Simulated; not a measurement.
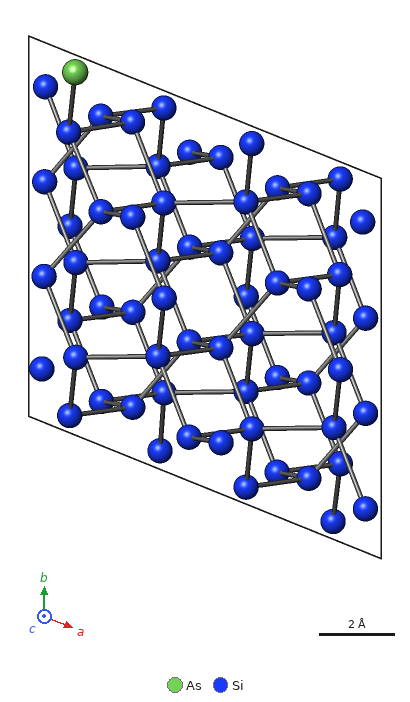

Fig. 1: The structure as given in the input (ball-and-stick view of the cell of the calculation, along the c axis). An atom can appear more than once, as a periodic image. Near neighbours in the periodic cell (some may lie outside the picture): As has 4 Si at 2.39 to 2.46 Å; Si has 4 Si at 2.31 to 2.39 Å; Si has 1 As at 2.39 to 2.46 Å and 3 Si at 2.31 to 2.38 Å.

## Si$_{63}$As: single-point calculation (part 1 of 2)

Si$_{63}$As (defect cell, 64 atoms in the cell), computed with DFT PBE, scalar-relativistic, plane waves, PAW, spin-polarised.

The structure derives from a Materials Project entry.

### Input
```yaml
crystal:
  lattice:
    - [6.650888, 6.650889, 3.844771]
    - [-9.976333, 3.325444, 1.922386]
    - [3.325444, -9.976333, 9.611928]
  atoms:
    - { symbol: As, position: [0.1318028096, 0.9541798797, 0.9542298964], spin: 0.03 }
    - { symbol: Si, position: [0.3829007291, 0.7042779826, 0.704244332], spin: 0.01 }
    - { symbol: Si, position: [0.1339667081, 0.703076902, 0.2047947084] }
    - { symbol: Si, position: [0.633663152, 0.4544507717, 0.4544809097], spin: 0.01 }
    - { symbol: Si, position: [0.8837642136, 0.2060398585, 0.2065778631], spin: 0.01 }
    - { symbol: Si, position: [0.3843111283, 0.4546283379, 0.9543626609] }
    - { symbol: Si, position: [0.6332141441, 0.2039630154, 0.704605019] }
    - { symbol: Si, position: [0.1338728621, 0.4541995722, 0.4549255746] }
    - { symbol: Si, position: [0.3840913358, 0.2056405232, 0.2060579094] }
    - { symbol: Si, position: [0.1336263634, 0.2049765347, 0.7048449081] }
    - { symbol: Si, position: [0.8834974464, 0.9548403207, 0.4541132693] }
    - { symbol: Si, position: [0.6326585683, 0.9540033676, 0.9539881464] }
    - { symbol: Si, position: [0.8819536419, 0.7028264164, 0.7033180395] }
    - { symbol: Si, position: [0.3833361605, 0.9543287382, 0.4549784518] }
    - { symbol: Si, position: [0.6344863525, 0.705420611, 0.2046070349] }
    - { symbol: Si, position: [0.884174959, 0.4535512089, 0.9552406793] }
    - { symbol: Si, position: [0.1174292773, 0.5439914083, 0.0450841516] }
    - { symbol: Si, position: [0.3665621025, 0.2951151137, 0.7947974826] }
    - { symbol: Si, position: [0.6165315648, 0.0445532261, 0.5451325689] }
    - { symbol: Si, position: [0.1169529414, 0.2956064269, 0.2957396461] }
    - { symbol: Si, position: [0.3725913315, 0.0488736539, 0.0489104203], spin: 0.03 }
    - { symbol: Si, position: [0.1162220262, 0.0455704906, 0.5451930801] }
    - { symbol: Si, position: [0.8678279627, 0.795570014, 0.2946568673] }
    - { symbol: Si, position: [0.6163064434, 0.7946971136, 0.7949300746], spin: 0.01 }
    - { symbol: Si, position: [0.866117153, 0.5441216904, 0.5442841117], spin: 0.01 }
    - { symbol: Si, position: [0.3669587074, 0.7949467546, 0.2955123185] }
    - { symbol: Si, position: [0.6169345535, 0.5456694258, 0.0451668472] }
    - { symbol: Si, position: [0.1133720938, 0.7897269238, 0.7902558375], spin: 0.02 }
    - { symbol: Si, position: [0.3662954254, 0.5455046667, 0.5451903859] }
    - { symbol: Si, position: [0.865975335, 0.2946768516, 0.7953325827] }
    - { symbol: Si, position: [0.6164963295, 0.2961951424, 0.295766978], spin: 0.01 }
    - { symbol: Si, position: [0.8631942087, 0.0465023556, 0.046831845] }
    - { symbol: Si, position: [0.0375046705, 0.1386213825, 0.9567528027], spin: 0.01 }
    - { symbol: Si, position: [0.2944643951, 0.8839449868, 0.7045588623] }
    - { symbol: Si, position: [0.5446434735, 0.6337402932, 0.4549733808] }
    - { symbol: Si, position: [0.047822418, 0.8843288937, 0.2049822109] }
    - { symbol: Si, position: [0.2951006363, 0.6341194011, 0.9550744517], spin: 0.01 }
    - { symbol: Si, position: [0.0453041627, 0.6336248763, 0.4551220046] }
    - { symbol: Si, position: [0.7942193971, 0.3847389347, 0.2058119334] }
    - { symbol: Si, position: [0.5447640534, 0.3838113063, 0.7045136047] }
    - { symbol: Si, position: [0.7945508164, 0.1343812536, 0.4551423037] }
    - { symbol: Si, position: [0.2955167053, 0.3841286705, 0.2054748312] }
    - { symbol: Si, position: [0.5456791867, 0.1348039452, 0.9549071213] }
    - { symbol: Si, position: [0.043693479, 0.3842741543, 0.7053393452] }
    - { symbol: Si, position: [0.2953034764, 0.1344335872, 0.4555332477] }
    - { symbol: Si, position: [0.7949458252, 0.8829194684, 0.7044344022] }
    - { symbol: Si, position: [0.5451326355, 0.8847712783, 0.2054988504] }
    - { symbol: Si, position: [0.795334228, 0.6326400728, 0.9537504315] }
    - { symbol: Si, position: [0.2053606384, 0.6148151094, 0.7947107585] }
    - { symbol: Si, position: [0.4553185644, 0.3662098385, 0.5448235137] }
    - { symbol: Si, position: [0.7044691903, 0.1167370927, 0.2956246899] }
    - { symbol: Si, position: [0.2075080991, 0.3649535468, 0.0452500387] }
    - { symbol: Si, position: [0.4547658545, 0.1153523817, 0.7947870435], spin: 0.01 }
    - { symbol: Si, position: [0.20610601, 0.1163529626, 0.2955666348] }
    - { symbol: Si, position: [0.9472068274, 0.865443274, 0.0478126523], spin: 0.01 }
    - { symbol: Si, position: [0.7054033364, 0.8650039394, 0.5443013466] }
    - { symbol: Si, position: [0.9555154481, 0.61573218, 0.2953401437] }
    - { symbol: Si, position: [0.4563084177, 0.8651905477, 0.0451760624] }
    - { symbol: Si, position: [0.7055050452, 0.6149105836, 0.7941203746] }
    - { symbol: Si, position: [0.2042544958, 0.8657922857, 0.5449875037] }
    - { symbol: Si, position: [0.4564768287, 0.6157832414, 0.2948747578] }
    - { symbol: Si, position: [0.9554676609, 0.3654955974, 0.5447715478] }
    - { symbol: Si, position: [0.7051553076, 0.3658826377, 0.0454937562] }
    - { symbol: Si, position: [0.954947536, 0.1141296716, 0.7938756342] }
magnetization:
  spin_polarized: true
basis:
  ecutwfc: 420
  fft_grid_basis: typed
kpoints:
  mp_grid: { grid: [1, 1, 1] }
hamiltonian:
  xc: pbe
  pseudopotentials: { kind: paw }
scf:
  occupations: { method: gaussian, width: 0.05 }
  n_extra_bands: 23
output:
  forces: true
  stress: false
  eigenvalues: true
  bader: false
  write_density: false
  volumetric_format: npy
  populations: true
  band_densities:
    - { e_range: [-0.25, 0.25] }
    - { e_range: [-1.2, 0.0] }
    - { e_range: [0.0, 1.2] }
    - { e_range: [-0.08, 0.38] }
    - { e_range: [-1.52, -1.06] }
    - { e_range: [-2.29, -1.83] }
  dos:
    e_range: [-30, 8]
    de: 0.02
    method: { smearing: { sigma: 0.03, scheme: gaussian } }
    projected: { site_lists: { As: [As], Si: [Si] } }
checkpoint:
  read: start.run
  write: ck
  compress: false
  write_wavefunctions: false
  write_every: 100000
```

Hardware: 4 threads of Intel Xeon (Sapphire Rapids), 16 GiB of memory available, shared host.

Run as:
```bash
dft run input.yaml --threads 4 --pin off --max-ram 10240MiB --backend cpu --events-out ev --progress --plain --runs-dir out
```

### The program's output
```
Warning: the band count 157 (scf.n_extra_bands) hosts the net moment |M| = 0.1800 μB (N_el = 267) but caps the reachable moment at 2·n_bands − N_el = 47.0000 μB, below the 198 bands that the automatic rule leaves for it — a moment growing past the seed, or the majority channel's smearing tail, pins there with fewer empty majority states than that count leaves; raise or omit scf.n_extra_bands unless the cap is intended
Warning: checkpoint.read: spin seed differs: saved 68032fd71065…, current 5fea9c0d1466…; the loaded state replaces the seed-built initial guess (but the starting_ns of a DFT+U solve that opens without the state's occupation matrices), so the run may converge into the producing seed's basin, or, where the symmetry group that follows from this deck's starting moments and starting_ns does not hold the saved magnetisation, lose that magnetisation at its first build. Where atoms have moved since the state was saved, this difference can also decide whether moments are moved with them. A self-consistent run of this deck without the state starts from its starting moments and, under a DFT+U term, its starting_ns
scf.n_extra_bands = 23 over 134 filled bands (N_el = 267.0): the run solves 157 bands
Engine: dft, x86_64-unknown-linux-gnu
Pseudopotentials: kind: paw
Pseudopotential: As, paw, valence charge 15, recommended cutoff 420 eV (normal), As.paw
Pseudopotential: Si, paw, valence charge 4, recommended cutoff 420 eV (normal), Si.paw
Functional definition: PBE
  parameter kappa = 0.804
  parameter beta = 0.06672455060314922
  exchange = pbe_x(kappa = kappa, mu = beta*pi^2/3)
  correlation = pbe_c(beta = beta)
Crystal: 64 atoms, lattice volume = 1360.567 Å³
Basis set: ecut = 420 eV, 26559 PW (Γ), exchange–correlation on 144×144×192 points (8 copies of the dense FFT grid, shifted against one another)
Bands: 157, of which v1, the nominal top of the filled ones, is band 134 counted from 1 (133 counted from 0)
Symmetry: 1 space group operations
Space group: P1 (ITA 1), of the structure as read, at distance tolerance 1.1e-4 Å
Magnetic group: BNS 1.1 (UNI 1), of the structure as read, at distance tolerance 1.1e-4 Å
k-points: 1
Non-local potential: As, projectors of the file, l = 0: 2, l = 1: 2, l = 2: 3, l = 3: 1
Non-local potential: Si, projectors of the file, l = 0: 2, l = 1: 2, l = 2: 2
PAW form: soft (Blöchl's): semilocal exchange-correlation on the pseudo side does not see the compensation charge
PAW one-centre angular grid: As, 590 points (default); XC on 64 Gauss nodes
PAW one-centre angular grid: Si, 110 points (default); XC on 64 Gauss nodes
Initial density: read from a saved state, or passed on in memory by an earlier SCF of this step, an earlier step, the calling program or the single point that the run made first
Stability of the state it starts from, as read at its close in the collinear treatment: not read negative (Ritz values of 1 − χ₀K, real part plus size of imaginary part, from 0.31 to 0.34, by its mixing steps under no symmetry); its run was given moments
Starting moments: Σ|m| = 0.18 μB on 13 of 64 sites; this step starts from the density that it was given
Initial wavefunctions: pseudopotential atomic-orbital guess
Functional: x = pbe(κ = 0.804, μ = 0.2195149727645171), c = pbe(β = 0.06672455060314922)
iter 1 solved again at ethr=1.31e-7 eV; its pass at ethr=3.10e-3 eV (dr2=3.50e-4 eV) is discarded
```

The run behind this (64 atoms in its input, 3 SCF iterations) took 17 s of wall time on 4 threads of Intel Xeon Platinum 8488C (Sapphire Rapids). The machine was shared, and the program was a development build.
